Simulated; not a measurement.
# Bands by layer and vacuum level of bilayer T-TaS2, part 2 of 3

Aim: the bands that angle-resolved photoemission would see on bilayer T-TaS2, and the vacuum level. The plain 1×1 cell leaves out the charge-density wave that the real sheet forms.

DFT, PBEsol, plane-wave PAW, default files, scalar-relativistic (the session's first sound run).

So far, work function, upper face (eV): step 2 (relaxing the atoms) 5.12.

### Step 3. Layer-resolved bands, DOS and potential

This is the main run. States are solved along the surface zone's path and weighed by where they lie along the normal, since photoemission sees the top layers.

Contents of input.yaml:

```yaml
crystal:
  lattice:
    - [3.3500000002, 0.0, 0.0]
    - [-1.6750000001, 2.9011851028, 0.0]
    - [0.0, 0.0, 23.79]
  atoms:
    - { symbol: S, position: [0.3333333333, 0.6666666667, 0.6795338687] }
    - { symbol: Ta, position: [0.0, 0.0, 0.6157588361] }
    - { symbol: S, position: [0.6666666667, 0.3333333333, 0.5520556623] }
    - { symbol: S, position: [0.3333333333, 0.6666666667, 0.4479443377] }
    - { symbol: Ta, position: [0.0, 0.0, 0.3842411639] }
    - { symbol: S, position: [0.6666666667, 0.3333333333, 0.3204661313] }
kpoints:
  mp_grid: { grid: [12, 12, 1] }
scf:
  occupations: { method: fermi_dirac, width: 0.02 }
  n_extra_bands: 8
hamiltonian:
  xc: pbesol
  pseudopotentials: { kind: paw }
output:
  forces: true
  write_potential: true
  volumetric_format: []
  efg: { contact_densities: true }
  dos:
    projected: true
    de: 0.05
    e_range: [-30, 12]
    method: { smearing: { sigma: 0.12, scheme: gaussian } }
  eigenstates:
    kpoints:
      - [0.33333333, 0.33333333, 0.0]
      - [0.31666667, 0.31666667, 0.0]
      - [0.3, 0.3, 0.0]
      - [0.28333333, 0.28333333, 0.0]
      - [0.26666667, 0.26666667, 0.0]
      - [0.25, 0.25, 0.0]
      # [... 40 more points ...]
      - [0.36666667, 0.26666667, 0.0]
      - [0.35, 0.3, 0.0]
    e_range: [-8.0, 6.0]
    unfold:
      supercell_matrix: [[1, 0, 0], [0, 1, 0], [0, 0, 1]]
      layers:
        axis: 3
        edges: [0.152329, 0.416092, 0.416192, 0.583807, 0.583907, 0.847671]
```

On the command line:

```sh
> dft run input.yaml --threads 4 --pin off --max-ram 10240MiB --backend cpu --events-out ev --progress --plain --runs-dir out
```

Numbers of over 12 decimals in the logs are rounded to 6 here.

Output:

```text
[...]
Ta: output.efg is read without spin–orbit coupling, which moves field gradients at and beside such atoms by some per cent and up to a factor of two; PAW files take it under magnetization.noncollinear and magnetization.spin_orbit
[...]
Crystal: 6 atoms, lattice volume = 231.214 Å³
Basis set: ecut = 420 eV, 4567 PW (Γ), exchange–correlation on 48×48×320 points (8 copies of the dense FFT grid, shifted against one another)
Bands: 33, of which v1, the nominal top of the filled ones, is band 25 counted from 1 (24 counted from 0)
Symmetry: 12 space group operations
[...]
k-points: 19 of 144
[...]
SCF iter   1: F=—  HF=-23159.057735 eV  |F-HF|=—  |Δ(HF+E_count)|=         —  Δρ=4.65e-3  dr2=1.04e-1  ethr=1.77e-3  ⟨swp⟩=8.7  Hψ=3424  notcnv=0  defer=1
[...]
SCF iter   6: F=-23159.039601 eV  HF=-23159.039601 eV  |F-HF|=1.01e-7  |Δ(HF+E_count)|=   1.27e-6  Δρ=5.38e-6  dr2=7.62e-8  ethr=2.00e-10  ⟨swp⟩=17.1  Hψ=6210  notcnv=0
SCF 1 converged in 6 iterations: F = -23159.039601 eV  dr2 = 7.62e-8
[...]
NSCF: frozen V_eff on 48 k-points
[...]
SCF converged after 6 iterations
Free energy (F): -23159.039601 eV
[...]
Internal energy: -23159.034835 eV  (E = F + TS)
E sigma→0 (E₀):  -23159.037218 eV
Entropy (-TS):   -0.004766 eV (-0.794 meV/atom)
Fermi energy:    2.589050 eV
[...]
--- Forces (eV/Å), atoms counted from 1 ---
  atom   1  S      0.00000000     0.00000000     0.16396065
  atom   2  Ta     0.00000000     0.00000000     0.01960264
  atom   3  S      0.00000000    -0.00000000     0.07642017
  atom   4  S     -0.00000000     0.00000000    -0.07642017
  atom   5  Ta    -0.00000000    -0.00000000    -0.01960264
  atom   6  S     -0.00000000    -0.00000000    -0.16396065
  max |Σ_I F_I| component: 3.47e-18 eV/Å
--- PAW observables at the nuclei: V_zz in 10²¹ V/m², potentials from the cell's mean, atoms counted from 1 ---
  atom   1  S  V_zz =    -1.926261   η = 0.0000   by run symmetry: allowed
            electrostatic potential = -1628.422456 V   contact ρ = 19702.477658 e/Å³
  atom   2  Ta V_zz =   -17.742538   η = 0.0000   by run symmetry: allowed
            electrostatic potential = -14479.098862 V   contact ρ = 8144162.380983 e/Å³
  atom   3  S  V_zz =    -0.473718   η = 0.0000   by run symmetry: allowed
            electrostatic potential = -1628.270122 V   contact ρ = 19702.957164 e/Å³
  atom   4  S  V_zz =    -0.473718   η = 0.0000   by run symmetry: allowed
            electrostatic potential = -1628.270122 V   contact ρ = 19702.957164 e/Å³
  atom   5  Ta V_zz =   -17.742538   η = 0.0000   by run symmetry: allowed
            electrostatic potential = -14479.098862 V   contact ρ = 8144162.380983 e/Å³
  atom   6  S  V_zz =    -1.926261   η = 0.0000   by run symmetry: allowed
            electrostatic potential = -1628.422456 V   contact ρ = 19702.477658 e/Å³
--- Band table (eV; the first three rows and the last of 19) ---
  k-point 0: bands = [... 21 lower, 1.7547, 1.9430, 1.9430, 2.6810, 2.6810, 2.7173, 2.7173, 2.9103, ... 4 higher]
  k-point 1: bands = [... 21 lower, 1.1303, 1.3288, 1.5230, 2.7273, 2.7925, 3.1310, 3.1725, 3.2432, ... 4 higher]
  k-point 2: bands = [... 21 lower, 0.7820, 0.9906, 1.0865, 2.4449, 2.5773, 3.6929, 3.7447, 3.7998, ... 4 higher]
  k-point 18: bands = [... 21 lower, -0.8779, -0.8779, -0.5714, 3.9432, 4.0017, 4.0336, 4.0336, 4.5539, ... 4 higher]
```

The job ended after 7.3 s (4 threads of Arm Neoverse V2, shared host; peak memory 0.67 GiB; 26 s of CPU time).

The column dr2 measures how far the density is from self-consistency, as an energy; F and HF (Harris–Foulkes) agree once it is small.

This step gave:

| Item | Value |
| --- | --- |
| free energy | -23159.0396 eV |
| energy at zero smearing | -23159.0372 eV |
| smearing term TS | 0.004766 eV |
| Fermi energy | 2.589 eV |
| zero of energy | Fermi level |
| share of occupied states in no projected shell | 0.0114 of the occupied states in the window |
| DOS at the Fermi level | 3.119 states/eV/cell |
| work function, upper face | 5.170 eV |
| work function, lower face | 5.170 eV |

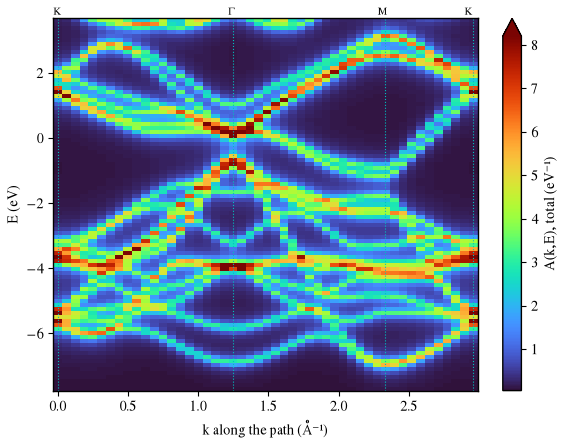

A(k,E), total over k along the path and E. Zero: Fermi level.

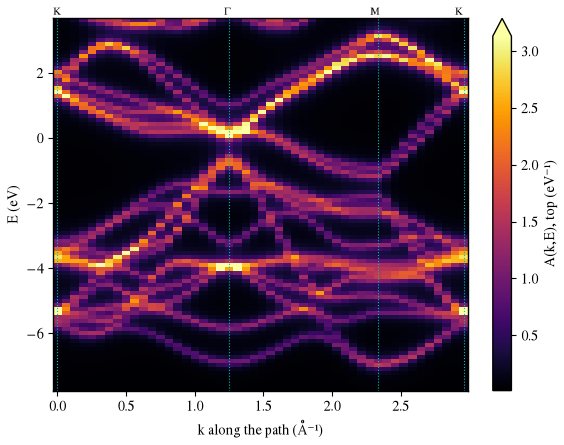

A(k,E), top over k along the path and E. Zero: Fermi level.

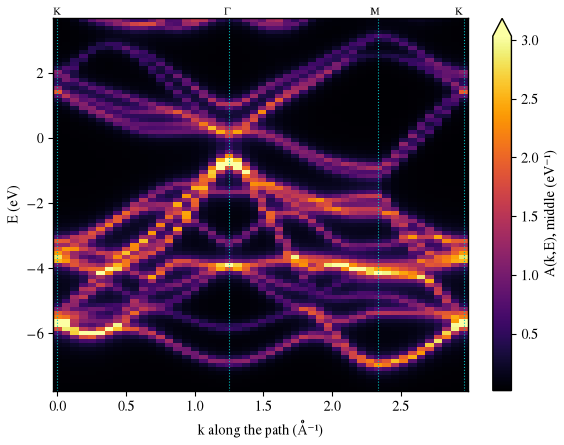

A(k,E), middle over k along the path and E. Zero: Fermi level.

Peaks of A(k,E) at the labelled points: for each region the eleven nearest the zero at most, each over 6 % of that point's highest, and the highest may be left out; weight and spread sum the levels within three half widths or 0.3 eV, so near peaks share levels. Peaks of the spectral function, the first 40 of 78 rows:

```tsv
point	weight on	E (eV)	A (1/eV)	weight near the peak	rms spread of levels (eV)
K	total	-5.64	8.473	4	0.151
K	total	-5.3	9.655	3	0.027
K	total	-3.7	9.62	5	0.122
K	total	-3.48	8.22	5	0.122
K	total	-3.16	4.151	1	0
K	total	1.42	11.62	4	0.037
K	total	1.96	6.791	2	0
K	top	-5.64	1.455	0.791	0.175
K	top	-5.3	4.042	1.299	0.025
K	top	-3.68	3.235	1.704	0.122
K	top	-3.48	2.818	1.704	0.122
K	top	-3.18	1.113	0.941	0.134
K	top	1.42	4.793	1.654	0.037
K	top	1.96	2.719	0.8	0
K	middle	-5.64	5.557	2.414	0.126
K	middle	-5.36	1.906	1.878	0.119
K	middle	-3.7	3.147	1.589	0.121
K	middle	-3.48	2.581	1.589	0.121
K	middle	-3.16	1.938	0.514	0
K	middle	1.42	2.024	0.69	0.036
K	middle	1.96	1.35	0.4	0
Γ	total	-6.88	3.23	1	0
Γ	total	-5.82	3.237	1	0
Γ	total	-3.92	12.18	4	0.023
Γ	total	-3.22	3.465	1	0
Γ	total	-1.68	3.426	1	0
Γ	total	-0.82	8.064	4	0.094
Γ	total	-0.66	8.127	4	0.094
Γ	total	0.12	13.1	5	0.086
Γ	total	1	3.448	1	0
Γ	top	-6.88	1.023	0.316	0
Γ	top	-5.82	1.301	0.404	0
Γ	top	-3.92	4.405	1.448	0.023
Γ	top	-3.22	1.146	0.328	0
Γ	top	-1.68	1.146	0.336	0
Γ	top	-0.82	2.179	1.071	0.094
Γ	top	-0.66	2.225	1.071	0.094
Γ	top	0.12	5.427	2.042	0.082
Γ	top	1	0.97	0.272	0
Γ	middle	-6.88	1.183	0.368	0
```

The DOS has structure finer than the step of the table below, so its rows give means over 1 eV, whole bins alone (the curve runs from -16.8 to 3.38 eV). Peaks (eV: height): total -12.9: 8.39, -5.4: 6.00, -3.9: 12.1, -2.4: 6.62; S 3p -6.1: 2.62, -5.4: 4.11, -3.9: 7.65, -2.4: 5.22; Ta 5d -3.8: 3.86, 1.6: 2.60, 2.4: 3.90, 2.8: 4.33; S 3s -12.9: 6.89; Ta 6s -14.3: 0.460, -13.9: 0.449, -13.5: 0.411, 2.8: 0.360.

* holds the states left over by the projection beside any projected weight of its own. Table of DOS by E, zero at the Fermi level; means over each step; values in states/eV/cell:

```tsv
E (eV)	total	S 3p	Ta 5d	S 3s	Ta 6s	Ta 6p*
-16	0	0	0	0	0	0
-15	0.353	0.00834	0.00137	0.211	0.131	0.00117
-14	1.61	0.0591	0.0873	1.12	0.330	0.0128
-13	5.91	0.119	0.766	4.78	0.178	0.0532
-12	0.131	0.00250	0.00463	0.120	9.1e-4	0.00179
-11	0	0	0	0	0	0
-10	0	0	0	0	0	0
-9	0	0	0	0	0	0
-8	0	0	0	0	0	0
-7	0.857	0.511	0.220	0.0241	0.0931	0.00870
-6	3.20	2.08	0.747	0.113	0.218	0.0442
-5	4.47	3.00	1.07	0.162	0.147	0.0930
-4	7.28	4.57	2.29	0.227	0.0627	0.138
-3	4.16	3.19	0.705	0.138	0.0346	0.1000
-2	3.55	2.91	0.489	0.0597	0.0120	0.0806
-1	1.28	0.630	0.579	0.0241	0.0119	0.0313
0	2.63	0.720	1.77	0.0379	0.0212	0.0818
1	2.77	0.886	1.75	0.0154	0.0229	0.0895
2	3.59	0.752	2.66	0.0193	0.0530	0.109
```

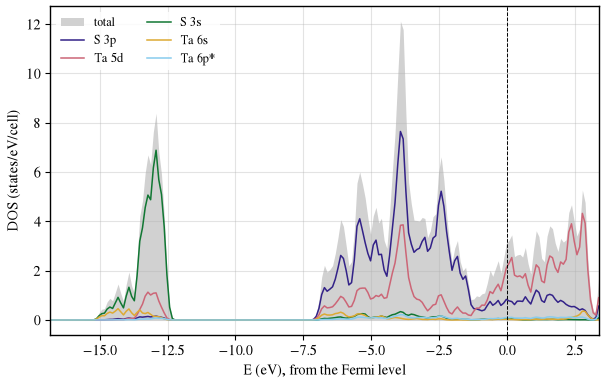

DOS against E.

This run's widths, added to any smearing of the DOS itself: Gaussian 0.15 eV, Lorentzian 0.2 eV plus 0.05 an eV of depth. The intensity by binding energy, zero at the Fermi level; values in % of the maximum within 13 eV:

```tsv
binding energy (eV)	21.2 eV	100 eV	600 eV	1486.7 eV	8047.8 eV
-1	1.55	1.43	1.53	1.64	1.48
0	27.2	13.4	19.1	26.5	25.8
1	21.0	15.8	17.9	20.7	18.8
2	30.5	47.7	39.3	29.8	19.8
3	42.2	60.5	52.0	42.6	31.2
4	95.5	95.4	95.7	95.7	80.3
5	47.9	58.9	52.9	48.8	40.6
6	33.1	35.4	37.0	35.1	31.1
7	11.0	11.7	12.4	12.2	11.4
8	2.20	2.92	3.18	3.15	3.07
9	1.07	2.02	2.39	2.45	2.60
10	0.663	2.20	2.87	3.03	3.44
11	0.457	3.73	5.20	5.60	6.63
12	-	12.6	18.1	19.6	23.5
13	-	52.1	76.3	83.8	101
14	-	20.7	31.5	34.5	44.2
15	-	6.55	10.1	11.0	14.8
16	-	2.24	3.33	3.63	4.64
```

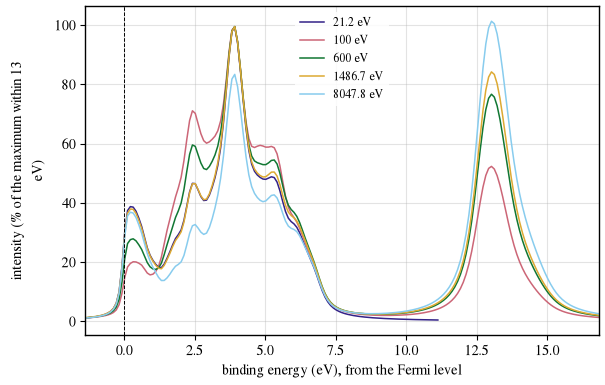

Intensity against binding energy.

Maxima picked by a test of local sharpness, so broad peaks and shoulders can be missing; peaks within 0.45 eV of a curve's cut are left out. Valence peaks, by row:

```tsv
photon energy (eV)	binding energy (eV)	height (% of the maximum within 13 eV)	main shell	its share (%)
21.2	5.25	48.83	Ta 5d	62.11
21.2	3.9	100	Ta 5d	68.73
21.2	2.45	46.92	S 3p	51.97
21.2	0.25	38.74	Ta 5d	88.55
100	13	52.33	S 3s	90.69
100	4.85	59.41	S 3p	84.55
100	3.9	100	S 3p	80.78
100	2.45	71.35	S 3p	90.18
100	0.35	20.17	S 3p	58.82
600	13.05	76.68	S 3s	87.65
600	5.3	54.57	S 3p	61.74
600	3.9	100	S 3p	57.23
600	2.45	59.85	S 3p	74.8
600	0.3	27.87	Ta 5d	66.19
1487	13.05	84.29	S 3s	81.92
1487	5.3	50.53	Ta 5d	56.97
1487	3.9	100	Ta 5d	65.46
1487	2.45	46.8	S 3p	47.5
1487	0.25	37.95	Ta 5d	86.08
8048	13.05	101.4	S 3s	82.42
8048	5.3	42.77	Ta 5d	69.3
8048	3.9	83.73	Ta 5d	80.49
8048	2.5	32.82	Ta 5d	67.36
8048	0.25	36.83	Ta 5d	91.35
```

From the Fermi level. Planar mean, electrostatic potential against z:

```tsv
z (Å)	planar mean, electrostatic potential (eV)
0	5.17
2	5.17
4	5.17
6	4.91
8	-7.61
10	-7.45
12	3.20
14	-8.72
16	-7.59
18	5.04
20	5.17
22	5.17
```

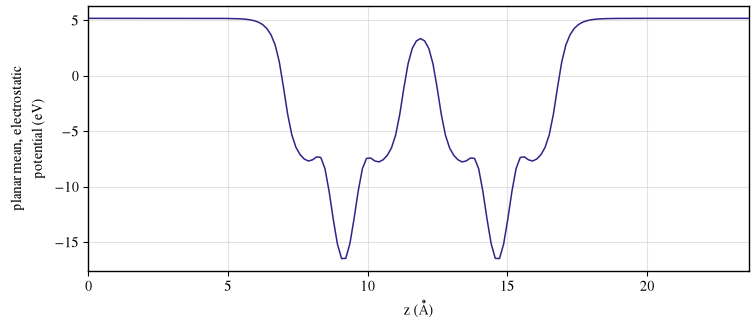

Planar mean, electrostatic potential, plotted against z.

Shapes are the site's partial DOS without matrix elements, which overweights lines from ligand s bands. Table of intensity by emission energy less the core level's binding energy, zero at the Fermi level; read off at these points; values in % of the unpolarised maximum:

```tsv
emission energy less the core level's binding energy (eV)	S K-beta	S K-beta, E along x	S K-beta, E along y	S K-beta, E along z	S L2,3	Ta L-beta5
-16.0	0.564	0.528	0.528	0.637	3.34	12.9
-15.0	0.945	0.842	0.842	1.15	11.5	17.0
-14.0	1.80	1.58	1.58	2.24	38.2	21.6
-13.0	2.41	1.94	1.94	3.34	99.6	24.7
-12.0	1.53	1.34	1.34	1.91	20.1	25.1
-11.0	1.48	1.43	1.43	1.57	4.91	25.3
-10.0	1.95	1.94	1.94	1.95	2.23	27.5
-9.0	3.01	3.05	3.05	2.93	1.31	33.3
-8.0	5.84	5.99	5.99	5.55	0.940	43.7
-7.0	19.3	20.0	20.0	17.7	1.38	59.1
-6.0	48.7	49.5	49.5	46.9	3.49	77.2
-5.0	69.0	72.1	72.1	62.8	4.54	93.1
-4.0	98.2	97.4	97.4	99.7	7.41	100.0
-3.8	99.1	98.9	98.9	99.6	7.41	99.8
-3.0	80.3	78.2	78.2	84.6	3.91	94.5
-2.0	64.1	61.7	61.7	69.0	1.65	82.6
-1.0	23.9	22.3	22.3	27.0	0.980	70.2
0.0	12.6	10.8	10.8	15.4	0.838	56.7
1.0	3.60	3.36	3.36	4.00	0.151	41.9
```

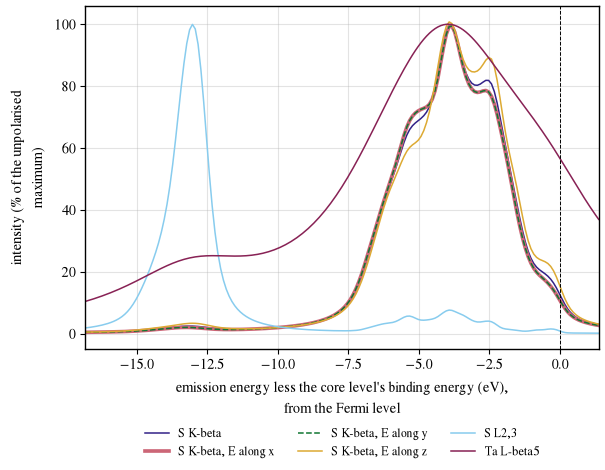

Intensity, plotted against emission energy less the core level's binding energy.

Sums over each group's atoms; left-over states aren't shared out by site. Site centres, by row:

```tsv
group	element	shell	occupied states	centre of occupied part (eV)	centre up to the window's top (eV)
layer 1	S	3s	1.751	-12.16	-12.03
layer 1	S	3p	4.359	-3.775	-3.127
layer 2	Ta	6s	0.6164	-9.737	-7.825
layer 2	Ta	5d	3.845	-4.611	-1.476
layer 3	S	3s	1.749	-12.26	-12.08
layer 3	S	3p	4.354	-4.015	-3.384
other layers	S	3s	3.5	-12.21	-12.06
other layers	S	3p	8.713	-3.895	-3.255
other layers	Ta	6s	0.6164	-9.737	-7.825
other layers	Ta	5d	3.845	-4.611	-1.476
```

Broadened DOS, unweighted empty DOS against E, zero at the Fermi level; read off at these points:

```tsv
E (eV)	broadened DOS, unweighted empty DOS (states/eV/cell)
-0.93	2.6e-5
-0.62	0.00576
-0.33	0.208
-0.03	1.41
0.17	2.35
0.47	2.66
0.78	2.60
1.07	2.88
1.38	3.08
1.68	3.29
1.88	3.28
2.17	3.64
2.48	4.01
2.58	4.01
2.77	3.71
```

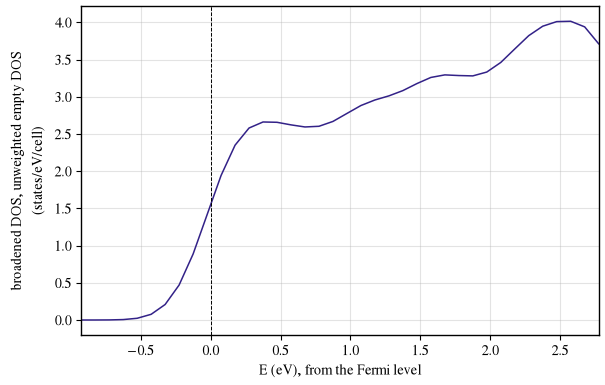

Broadened DOS, unweighted empty DOS against E.

The spectra weight each projected shell by its atomic cross section (Dirac–Hartree–Slater) and angular factor, for linear light with the analyser at 54.7° from the polarisation. Broadening, on top of any smearing of the DOS itself: a Gaussian of 0.15 eV and a Lorentzian of 0.2 eV plus 0.05 times the binding energy (full widths), Fermi edge at 20 K. Each atom is damped by exp[−depth/(λ cos θ)], θ = 60° from the normal, λ from the universal curve. The files freeze Ta 4f, so the spectra stop above those lines. Curves are cut 10 eV under the photon energy, above any shell that the free atom's threshold puts out of reach, or at the lower edge of the window: 11.2 eV at 21.2 eV, 16.9 eV at 100 eV, 16.9 eV at 600 eV, 16.9 eV at 1486.7 eV and 16.9 eV at 8047.8 eV. A star in tables and legends marks shells that hold the states left over by the projection (1.1 % of the filled ones), a stand-in for orbitals that the files don't project on. Dipole terms alone, which is rough above 3 keV; no background, satellites or final-state effects.

How the area divides among the shells (%):

```tsv
shell	21.2 eV	100 eV	600 eV	1486.7 eV	8047.8 eV
S 3s	0.0	23.6	31.5	32.6	40.8
S 3p	35.4	64.8	42.4	21.2	5.7
Ta 6s	0.0	0.3	0.8	1.3	5.4
Ta 5d	64.4	11.3	25.2	44.6	47.3
```

Regions along c: top from 13.9 to 20.2 Å, middle from 9.9 to 13.9 Å.

States with weight above 0.08 nearest the zero at K of the zone, within the window kept, -7.0 to 3.6 eV (levels that the program groups as degenerate share a row):

```tsv
E (eV)	weight, total	weight, top	weight, middle
-5.35	1.00	0.32	0.36
-5.29	2.00	0.98	0.04
-3.76	1.00	0.33	0.34
-3.68	2.00	0.68	0.65
-3.47	2.00	0.70	0.60
-3.16	1.00	0.24	0.51
1.35	1.00	0.42	0.15
1.41	1.00	0.43	0.14
1.45	2.00	0.80	0.40
1.97	2.00	0.80	0.40
```

States with weight above 0.08 nearest the zero at Γ of the zone, within the window kept, -7.0 to 3.6 eV (levels that the program groups as degenerate share a row):

```tsv
E (eV)	weight, total	weight, top	weight, middle
-3.94	2.00	0.71	0.57
-3.89	2.00	0.74	0.53
-3.21	1.00	0.33	0.34
-1.68	1.00	0.34	0.33
-0.83	2.00	0.53	0.94
-0.65	2.00	0.54	0.92
0.09	2.00	0.84	0.32
0.13	2.00	0.84	0.32
0.32	1.00	0.36	0.27
1.01	1.00	0.27	0.45
```

States with weight above 0.08 nearest the zero at M of the zone, within the window kept, -7.0 to 3.6 eV (levels that the program groups as degenerate share a row):

```tsv
E (eV)	weight, total	weight, top	weight, middle
-3.29	1.00	0.36	0.28
-2.33	1.00	0.34	0.31
-2.15	1.00	0.31	0.39
-1.80	1.00	0.28	0.45
-1.19	1.00	0.40	0.20
-0.92	1.00	0.29	0.42
2.53	1.00	0.48	0.05
2.54	1.00	0.48	0.04
3.10	1.00	0.45	0.10
3.11	1.00	0.45	0.10
```

The largest force component on a free atom is 0.164 eV/Å. The relaxation held a dispersion term that this run leaves out, so the two needn't agree; the term doesn't enter the levels. The work function differs by 0.05 eV from that of the relaxation's coarser mesh, a measure of the mesh error. At the Fermi level the DOS is 3.12 states/eV a cell, and on the broadened curves Ta 5d holds 69 % of the total there.

(Continued in part 3 of 3.)

[Logs are printed without paths, hosts, clocks, repeated set-up lines and the standing remarks that a program may print on its own settings, such as how far it seeks lower states.]

[Hosts, paths, dates, database ids (printed as entryN), source tags and the programs' standing remarks are cut or masked in the printed files.]

[Maps of the electrostatic potential energy from the program leave out the sawtooth potential of an applied field or a dipole correction, so their vacuum need not be flat; work functions include it.]
